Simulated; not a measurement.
**SnSe: random displacements**

Aim: for SnSe, see what random moves of the atoms cost.

Program: an electronic-structure code. Level of theory: DFT LDA, scalar-relativistic, plane waves, PAW. These are calculated values, not measurements.

1 further run of the same task is left out (set aside as unsound or not needed). Runs told in other sessions of the task aren't counted.

## (1) Starting point

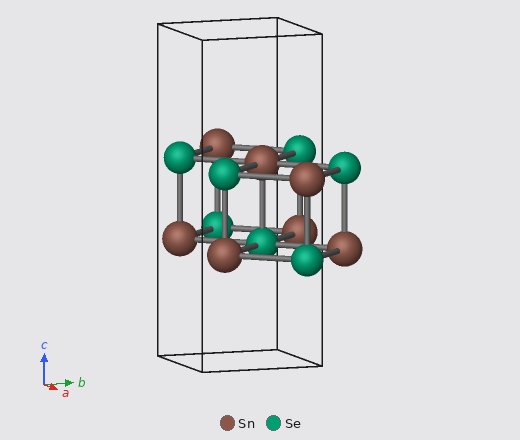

The starting structure, seen slightly off an axis (tin brown, selenium teal). 2×1×1 cells are drawn. Atoms on the faces are drawn again on the opposite ones.

Coordinates:

```cif
data_structure
_symmetry_space_group_name_H-M 'P 1'
_symmetry_Int_Tables_number 1
_cell_length_a 4.1899
_cell_length_b 4.1899
_cell_length_c 10.9796
_cell_angle_alpha 90.000
_cell_angle_beta 90.000
_cell_angle_gamma 90.000
_cell_volume 192.75
loop_
_atom_site_label
_atom_site_type_symbol
_atom_site_fract_x
_atom_site_fract_y
_atom_site_fract_z
_atom_site_occupancy
Sn1 Sn 0.50000 0.00000 0.37816 1
Sn2 Sn 0.00000 0.50000 0.62184 1
Se1 Se 0.50000 0.00000 0.62178 1
Se2 Se 0.00000 0.50000 0.37822 1
```

It goes back to an entry of the Materials Project, which need not be the stable form.

This cell was relaxed beforehand with the same method: volume 48.19 Å³/atom, gap on the mesh 1.46 eV.

## (2) Zero of energy

The reference gives a free energy of -22526.7985 eV, pressure 0.00 GPa, largest force 0.001 eV/Å and gap on the mesh 1.46 eV. It was computed beforehand with the settings of the runs below.

## (3) Setting up random displacements

All atoms are moved at random with no net shift, in some cells together with a random strain.

## (4) At rms move = 0.163 Å

File input.yaml:

```yaml
crystal:
  lattice:
    - [4.1995223089, 0.0091008308, 0.0179157137]
    - [0.0091008308, 4.1837914634, -0.037289428]
    - [0.0469480967, -0.0977168814, 10.8066745859]
  atoms:
    - { symbol: Sn, position: [0.5152274001, -0.0452028078, 0.3851160906] }
    - { symbol: Sn, position: [-0.0006291923, 0.5252742829, 0.6272608706] }
    - { symbol: Se, position: [0.5118803713, 0.0249118173, 0.6222297366] }
    - { symbol: Se, position: [-0.0264785791, 0.4950167077, 0.3653933022] }
basis:
  ecutwfc: 420
kpoints:
  mp_grid: { grid: [6, 6, 4] }
hamiltonian:
  xc: lda
scf:
  occupations: { method: gaussian, width: 0.05 }
output:
  forces: true
  stress: true
  eigenvalues: true
```

Started as:

```
$ dft run input.yaml --threads 2 --pin off --max-ram 5120MiB --backend cpu --events-out ev --progress --plain --runs-dir out
```

Standard output:

```text
Warning: RAYON_NUM_THREADS=2 ignored (pool sized by the plan → 2); use --threads N
Engine: dft, x86_64-unknown-linux-gnu
Pseudopotentials: kind: paw
Pseudopotential: Sn, paw, valence charge 14, recommended cutoff 420 eV (normal), Sn.paw
Pseudopotential: Se, paw, valence charge 16, recommended cutoff 420 eV (normal), Se.paw
Functional definition: SPW92
  exchange = slater_x
  correlation = pw_c
Crystal: 4 atoms, lattice volume = 189.853 Å³
Basis set: ecut = 420 eV, 3665 PW (Γ)
Bands: 36, of which v1, the nominal top of the filled ones, is band 30 counted from 1 (29 counted from 0)
Symmetry: 1 space group operations
Space group: P1 (ITA 1), of the structure as read, at distance tolerance 5.7e-5 Å
k-points: 76 of 144 (time reversal used)
Non-local potential: Sn, projectors of the file, l = 0: 2, l = 1: 2, l = 2: 2, l = 3: 2
Non-local potential: Se, projectors of the file, l = 0: 2, l = 1: 2, l = 2: 3, l = 3: 1
PAW form: soft (Blöchl's): semilocal exchange-correlation on the pseudo side does not see the compensation charge
PAW frozen core: Sn, regenerated for the run's functional, and the local potential with it (the file was generated under x = pbe(κ = 0.804, μ = 0.2195149727645171), c = pbe(β = 0.06672455060314922))
PAW frozen core: Se, regenerated for the run's functional, and the local potential with it (the file was generated under x = pbe(κ = 0.804, μ = 0.2195149727645171), c = pbe(β = 0.06672455060314922))
PAW one-centre angular grid: Sn, 590 points (default); XC on 64 Gauss nodes
PAW one-centre angular grid: Se, 590 points (default); XC on 64 Gauss nodes
Initial density: superposition of atomic densities (neutral atoms: chi_scale 0, normalization atom), corrected by the library's trained network
Initial wavefunctions: pseudopotential atomic-orbital guess
Functional: x = slater, c = lda
SCF iter   1: F=—  HF=-22526.647138 eV  |F-HF|=—  |Δ(HF+E_count)|=         —  Δρ=4.42e-3  dr2=7.39e-2  ethr=1.77e-3  ⟨swp⟩=7.8  Hψ=11951  notcnv=0
preconditioner: auto → Resta (q_TF=auto, 2.252 Å⁻¹)  ε∞=2.1  [insulator: Δε(μ)=0.884 eV  Ē_g=16.449 eV  σ=0.050 eV  W_gap=1.00  n_scr=38 (ndim 8)  ℏωp=17.0 eV  f_vac=0.425  D(μ)=0.00/eV (n_scr^D=0)  ε∞_Penn≈2.1  vacuum switching on, ρ_ref=2.0e-2 e/Å³]
SCF iter   2: F=—  HF=-22526.628620 eV  |F-HF|=—  |Δ(HF+E_count)|=   1.85e-2  Δρ=2.22e-3  dr2=1.86e-2  ethr=1.23e-4  ⟨swp⟩=2.2  Hψ=4021  notcnv=0  defer=112
SCF iter   3: F=—  HF=-22526.626434 eV  |F-HF|=—  |Δ(HF+E_count)|=   2.19e-3  Δρ=1.18e-3  dr2=1.10e-2  ethr=3.09e-5  ⟨swp⟩=2.1  Hψ=3469  notcnv=0  defer=36
automatic band count: iteration 3 solves 35 bands in place of 36: the levels show a gap, and the empty bands left out lie too high to hold charge; the band table lists the bands solved (type scf.n_extra_bands for more)
SCF iter   4: F=—  HF=-22526.624615 eV  |F-HF|=—  |Δ(HF+E_count)|=   1.82e-3  Δρ=3.39e-4  dr2=3.54e-4  ethr=1.83e-5  ⟨swp⟩=2.0  Hψ=3105  notcnv=0  defer=36
SCF iter   5: F=—  HF=-22526.624550 eV  |F-HF|=—  |Δ(HF+E_count)|=   6.45e-5  Δρ=1.05e-4  dr2=2.45e-5  ethr=5.90e-7  ⟨swp⟩=2.0  Hψ=3248  notcnv=0  defer=36
SCF iter   6: F=—  HF=-22526.624550 eV  |F-HF|=—  |Δ(HF+E_count)|=   1.20e-8  Δρ=3.10e-5  dr2=1.72e-6  ethr=4.08e-8  ⟨swp⟩=2.9  Hψ=4932  notcnv=0  defer=36
SCF iter   7: F=—  HF=-22526.624551 eV  |F-HF|=—  |Δ(HF+E_count)|=   7.08e-7  Δρ=1.05e-5  dr2=2.00e-7  ethr=2.87e-9  ⟨swp⟩=2.0  Hψ=4904  notcnv=0  defer=36
SCF iter   8: F=-22526.624551 eV  HF=-22526.624551 eV  |F-HF|=1.75e-10  |Δ(HF+E_count)|=   5.21e-8  Δρ=2.50e-6  dr2=1.10e-8  ethr=1.67e-10  ⟨swp⟩=8.2  Hψ=11750  notcnv=0
SCF 1 converged in 8 iterations: F = -22526.624551 eV  dr2 = 1.10e-8
SCF converged after 8 iterations
Free energy (F): -22526.624551 eV
Harris-Foulkes:  -22526.624551 eV  (|F-HF|=1.75e-10)
Internal energy: -22526.624551 eV  (E = F + TS)
E sigma→0 (E₀):  -22526.624551 eV
Fermi energy:    3.507907 eV
--- Per-component energies (eV) ---
  E_band       = -1306.685204
  E_kinetic    = 612.764208
  E_local      = -16189.125246  (includes V_loc(G=0)·N_el)
  E_nonlocal   = -1235.107278
  E_hartree    = 8086.753207
  E_xc         = -966.938914
  E_vxc        = -395.753246  (∫ρ·V_xc dr)
  E_paw        = -11637.343059  (= ΣΔE_a)
  E_vpaw       = -272.965471  (= ΣTr[D̂ρ^β])
  E_aug_tail   = -0.001217  (compensation charges beyond the density's cutoff)
  E_ewald      = -1202.910773
  E_core_change = 5.284521  (= ΣΔE_core)
  E_smearing   = -0.000000  (= −TS)
  E_closure    = 0.000000  (closes the sum)
  Σ components = -22526.624551   (vs F -22526.624551, Δ=0.00e0)
--- Forces (eV/Å), atoms counted from 1 ---
  atom   1  Sn    -0.25728358     0.26798358    -1.00383717
  atom   2  Sn     0.07779917    -0.11947683    -0.62352840
  atom   3  Se    -0.23598990     0.01452962     0.85637283
  atom   4  Se     0.41547220    -0.16303383     0.77094503
  max |Σ_I F_I| component: 4.77e-5 eV/Å
--- Stress (GPa, compression-positive) ---
        0.157956      -0.520935      -0.407979
       -0.520935       0.264292      -0.207603
       -0.407979      -0.207603       0.328750
  P = ⅓ Tr σ = 0.2503 GPa (2.503 kbar)
--- Band table (eV; the first three rows and the last of 76) ---
  k-point 0: bands = ["-44.7631", "-44.7618", "-44.7485", "-44.7387", "-44.7357", "-44.5215", "-44.5194", "-44.5063", "-44.5031", "-44.4992", "-18.4565", "-18.4541", "-18.4503", "-18.4286", "-18.4278", "-18.0801", "-18.0271", "-18.0257", "-18.0072", "-17.9970", "-10.9464", "-9.7354", "-3.3754", "-2.6317", "-0.6101", "-0.4408", "-0.3408", "0.7624", "0.8959", "2.0786", "4.4786", "6.0816", "6.6191", "7.5022", "7.6332"]
  k-point 1: bands = ["-44.7631", "-44.7618", "-44.7485", "-44.7387", "-44.7357", "-44.5215", "-44.5194", "-44.5063", "-44.5031", "-44.4992", "-18.4565", "-18.4541", "-18.4503", "-18.4286", "-18.4278", "-18.0801", "-18.0271", "-18.0257", "-18.0072", "-17.9970", "-10.9464", "-9.7354", "-3.3755", "-2.6317", "-0.6083", "-0.4403", "-0.3400", "0.7624", "0.8959", "2.0756", "4.3994", "6.0820", "6.9667", "7.5049", "7.6346"]
  k-point 2: bands = ["-44.7631", "-44.7618", "-44.7485", "-44.7387", "-44.7357", "-44.5215", "-44.5194", "-44.5063", "-44.5031", "-44.4992", "-18.4565", "-18.4541", "-18.4503", "-18.4286", "-18.4278", "-18.0801", "-18.0271", "-18.0257", "-18.0072", "-17.9970", "-10.9464", "-9.7354", "-3.3757", "-2.6317", "-0.6065", "-0.4397", "-0.3392", "0.7625", "0.8958", "2.0725", "4.3302", "6.0822", "7.4357", "7.5587", "7.6567"]
  k-point 75: bands = ["-44.7632", "-44.7616", "-44.7485", "-44.7387", "-44.7356", "-44.5215", "-44.5193", "-44.5062", "-44.5031", "-44.4992", "-18.4817", "-18.4397", "-18.4348", "-18.4328", "-18.4260", "-18.0646", "-18.0544", "-18.0213", "-18.0038", "-17.9895", "-9.8455", "-9.4027", "-3.5463", "-3.4966", "-2.3391", "-2.1817", "-0.8573", "-0.7582", "0.9841", "1.0549", "5.7402", "6.4476", "7.0764", "7.3582", "8.3537"]
```

Wall time 25 s (2 threads of Intel Xeon at 2.70GHz, shared host); peak memory 0.66 GiB.

## (5) Point rms move = 0.376 Å

File input.yaml:

```yaml
crystal:
  lattice:
    - [4.1780127665, 0.0306376693, 0.0158613052]
    - [0.0306376693, 4.2552052769, -0.0210799173]
    - [0.0415645227, -0.0552398869, 11.1499610379]
  atoms:
    - { symbol: Sn, position: [0.4776270583, -0.0152312745, 0.3717938718] }
    - { symbol: Sn, position: [-0.1010760508, 0.5243086923, 0.5994300033] }
    - { symbol: Se, position: [0.5378721534, 0.0147150056, 0.6177977817] }
    - { symbol: Se, position: [0.085576839, 0.4762075766, 0.4109783432] }
basis:
  ecutwfc: 420
kpoints:
  mp_grid: { grid: [6, 6, 4] }
hamiltonian:
  xc: lda
scf:
  occupations: { method: gaussian, width: 0.05 }
output:
  forces: true
  stress: true
  eigenvalues: true
```

Started as:

```
$ dft run input.yaml --threads 2 --pin off --max-ram 5120MiB --backend cpu --events-out ev --progress --plain --runs-dir out
```

Standard output:

```text
[... 34 lines left out ...]
SCF 1 converged in 8 iterations: F = -22525.092878 eV  dr2 = 1.11e-8
SCF converged after 8 iterations
Free energy (F): -22525.092878 eV
Harris-Foulkes:  -22525.092878 eV  (|F-HF|=2.07e-9)
Internal energy: -22525.092878 eV  (E = F + TS)
E sigma→0 (E₀):  -22525.092878 eV
Fermi energy:    3.193032 eV
--- Per-component energies (eV) ---
  E_band       = -1341.817528
  E_kinetic    = 620.513128
  E_local      = -18442.689536  (includes V_loc(G=0)·N_el)
  E_nonlocal   = -1234.881406
  E_hartree    = 9194.443785
  E_xc         = -969.376821
  E_vxc        = -398.955210  (∫ρ·V_xc dr)
  E_paw        = -11638.640791  (= ΣΔE_a)
  E_vpaw       = -274.684309  (= ΣTr[D̂ρ^β])
  E_aug_tail   = -0.001210  (compensation charges beyond the density's cutoff)
  E_ewald      = -59.744548
  E_core_change = 5.284521  (= ΣΔE_core)
  E_smearing   = -0.000000  (= −TS)
  E_closure    = 0.000000  (closes the sum)
  Σ components = -22525.092878   (vs F -22525.092878, Δ=0.00e0)
--- Forces (eV/Å), atoms counted from 1 ---
  atom   1  Sn     0.45151573    -0.18589217     0.44709798
  atom   2  Sn     0.00054354    -0.07731836     6.33326324
  atom   3  Se    -1.27301902     0.23992904    -0.63309147
  atom   4  Se     0.82097040     0.02328074    -6.14734550
  max |Σ_I F_I| component: 7.58e-5 eV/Å
--- Stress (GPa, compression-positive) ---
        3.223436      -1.337637      -2.512344
       -1.337637       3.144310       0.360648
       -2.512344       0.360648       9.389010
  P = ⅓ Tr σ = 5.2523 GPa (52.523 kbar)
--- Band table (eV; the first three rows and the last of 76) ---
  k-point 0: bands = ["-45.5530", "-45.5429", "-45.4930", "-45.4574", "-45.4461", "-45.0609", "-45.0507", "-45.0397", "-45.0021", "-45.0006", "-19.0859", "-19.0796", "-19.0349", "-19.0103", "-18.9953", "-18.5732", "-18.3606", "-18.3177", "-18.2612", "-18.2542", "-12.2043", "-10.2699", "-4.8321", "-2.6589", "-1.8076", "-1.1187", "-0.5925", "0.0305", "0.8799", "2.5694", "3.9561", "4.3527", "5.5237", "6.3940", "6.5499"]
  k-point 1: bands = ["-45.5530", "-45.5429", "-45.4930", "-45.4574", "-45.4461", "-45.0609", "-45.0507", "-45.0397", "-45.0021", "-45.0006", "-19.0859", "-19.0796", "-19.0349", "-19.0103", "-18.9953", "-18.5732", "-18.3606", "-18.3177", "-18.2612", "-18.2542", "-12.2043", "-10.2699", "-4.8321", "-2.6589", "-1.8076", "-1.1180", "-0.5922", "0.0305", "0.8808", "2.5695", "3.9103", "4.3515", "5.5307", "6.4366", "6.7701"]
  k-point 2: bands = ["-45.5530", "-45.5429", "-45.4930", "-45.4574", "-45.4461", "-45.0609", "-45.0507", "-45.0397", "-45.0021", "-45.0006", "-19.0859", "-19.0796", "-19.0349", "-19.0103", "-18.9953", "-18.5732", "-18.3606", "-18.3177", "-18.2612", "-18.2542", "-12.2043", "-10.2700", "-4.8322", "-2.6589", "-1.8076", "-1.1173", "-0.5919", "0.0306", "0.8816", "2.5695", "3.8675", "4.3506", "5.5358", "6.4463", "7.2518"]
  k-point 75: bands = ["-45.5529", "-45.5429", "-45.4929", "-45.4574", "-45.4460", "-45.0608", "-45.0507", "-45.0398", "-45.0021", "-45.0005", "-19.1154", "-19.0583", "-19.0222", "-19.0149", "-18.9943", "-18.5617", "-18.3886", "-18.3065", "-18.2682", "-18.2397", "-11.0993", "-10.1426", "-5.0747", "-4.7022", "-2.5946", "-2.0891", "-1.7228", "-0.7978", "0.5654", "1.8871", "5.0754", "5.3591", "6.2342", "7.6389", "8.2802"]
```

It took 30 s on 2 threads of Intel Xeon at 2.70GHz, shared host; peak memory 0.68 GiB.

## (6) Point rms move = 0.393 Å

File input.yaml:

```yaml
crystal:
  lattice:
    - [4.1468854134, -0.0892587853, 0.170912727]
    - [-0.0892587853, 4.3512402206, 0.2168900475]
    - [0.4478765049, 0.5683599934, 12.5740527302]
  atoms:
    - { symbol: Sn, position: [0.5107955965, 0.037672342, 0.3737341849] }
    - { symbol: Sn, position: [-0.0663572508, 0.4104706433, 0.6370468795] }
    - { symbol: Se, position: [0.5010967039, -0.0432713035, 0.6359505992] }
    - { symbol: Se, position: [0.0544649504, 0.5951283181, 0.3532683363] }
basis:
  ecutwfc: 420
kpoints:
  mp_grid: { grid: [6, 6, 4] }
hamiltonian:
  xc: lda
scf:
  occupations: { method: gaussian, width: 0.05 }
output:
  forces: true
  stress: true
  eigenvalues: true
```

Started as:

```
$ dft run input.yaml --threads 2 --pin off --max-ram 5120MiB --backend cpu --events-out ev --progress --plain --runs-dir out
```

Standard output:

```text
[... 35 lines left out ...]
SCF 1 converged in 8 iterations: F = -22525.695927 eV  dr2 = 1.46e-8
SCF converged after 8 iterations
Free energy (F): -22525.695927 eV
Harris-Foulkes:  -22525.695927 eV  (|F-HF|=2.30e-9)
Internal energy: -22525.695509 eV  (E = F + TS)
E sigma→0 (E₀):  -22525.695718 eV
Entropy (-TS):   -0.000418 eV (-0.105 meV/atom)
Fermi energy:    2.240504 eV
--- Per-component energies (eV) ---
  E_band       = -1373.534053
  E_kinetic    = 605.961225
  E_local      = -16897.981819  (includes V_loc(G=0)·N_el)
  E_nonlocal   = -1235.375493
  E_hartree    = 8408.360643
  E_xc         = -963.329351
  E_vxc        = -391.018919  (∫ρ·V_xc dr)
  E_paw        = -11636.539189  (= ΣΔE_a)
  E_vpaw       = -271.828863  (= ΣTr[D̂ρ^β])
  E_aug_tail   = -0.001227  (compensation charges beyond the density's cutoff)
  E_ewald      = -812.074820
  E_core_change = 5.284521  (= ΣΔE_core)
  E_smearing   = -0.000418  (= −TS)
  E_closure    = -0.000000  (closes the sum)
  Σ components = -22525.695927   (vs F -22525.695927, Δ=0.00e0)
--- Forces (eV/Å), atoms counted from 1 ---
  atom   1  Sn     0.04325262    -0.22631984     0.50848103
  atom   2  Sn     0.17281874     0.13379223    -0.61821857
  atom   3  Se    -0.14381686     0.06706630    -0.57530709
  atom   4  Se    -0.07226366     0.02547793     0.68502259
  max |Σ_I F_I| component: 2.20e-5 eV/Å
--- Stress (GPa, compression-positive) ---
       -1.517924       1.516357       0.095053
        1.516357      -2.648066       0.394363
        0.095053       0.394363      -2.890353
  P = ⅓ Tr σ = -2.3521 GPa (-23.521 kbar)
--- Band table (eV; the first three rows and the last of 76) ---
  k-point 0: bands = ["-45.8122", "-45.8075", "-45.7963", "-45.7824", "-45.7816", "-45.4690", "-45.4659", "-45.4489", "-45.4371", "-45.4345", "-19.8870", "-19.8561", "-19.8196", "-19.7733", "-19.7641", "-19.6260", "-19.5921", "-19.5620", "-19.5006", "-19.4992", "-11.3438", "-10.8199", "-3.9777", "-3.8725", "-1.5902", "-1.3168", "-0.7125", "-0.5096", "-0.0465", "0.2242", "3.2097", "4.6529", "4.7629", "5.3422", "5.4019"]
  k-point 1: bands = ["-45.8122", "-45.8075", "-45.7963", "-45.7824", "-45.7816", "-45.4690", "-45.4659", "-45.4489", "-45.4371", "-45.4345", "-19.8870", "-19.8561", "-19.8196", "-19.7733", "-19.7641", "-19.6260", "-19.5921", "-19.5620", "-19.5006", "-19.4992", "-11.3438", "-10.8199", "-3.9778", "-3.8725", "-1.5895", "-1.3168", "-0.7124", "-0.5097", "-0.0465", "0.2221", "3.1958", "4.6546", "4.7638", "5.3846", "5.5435"]
  k-point 2: bands = ["-45.8122", "-45.8075", "-45.7963", "-45.7824", "-45.7816", "-45.4690", "-45.4659", "-45.4489", "-45.4371", "-45.4345", "-19.8870", "-19.8561", "-19.8196", "-19.7733", "-19.7641", "-19.6260", "-19.5921", "-19.5620", "-19.5006", "-19.4992", "-11.3438", "-10.8199", "-3.9778", "-3.8725", "-1.5888", "-1.3169", "-0.7122", "-0.5097", "-0.0465", "0.2200", "3.1824", "4.6560", "4.7645", "5.3872", "5.9191"]
  k-point 75: bands = ["-45.8122", "-45.8074", "-45.7963", "-45.7824", "-45.7815", "-45.4691", "-45.4657", "-45.4489", "-45.4371", "-45.4344", "-19.8731", "-19.8595", "-19.8237", "-19.7971", "-19.7422", "-19.6129", "-19.5958", "-19.5651", "-19.5237", "-19.4775", "-10.5676", "-10.1373", "-4.8929", "-4.5084", "-2.6812", "-2.3605", "-2.0740", "-1.9373", "-0.0885", "0.4118", "3.0789", "3.7777", "5.6126", "6.0250", "6.8906"]
```

It took 22 s on 2 threads of Intel Xeon at 2.70GHz, shared host; peak memory 0.73 GiB.

[end of part 1 of 2]
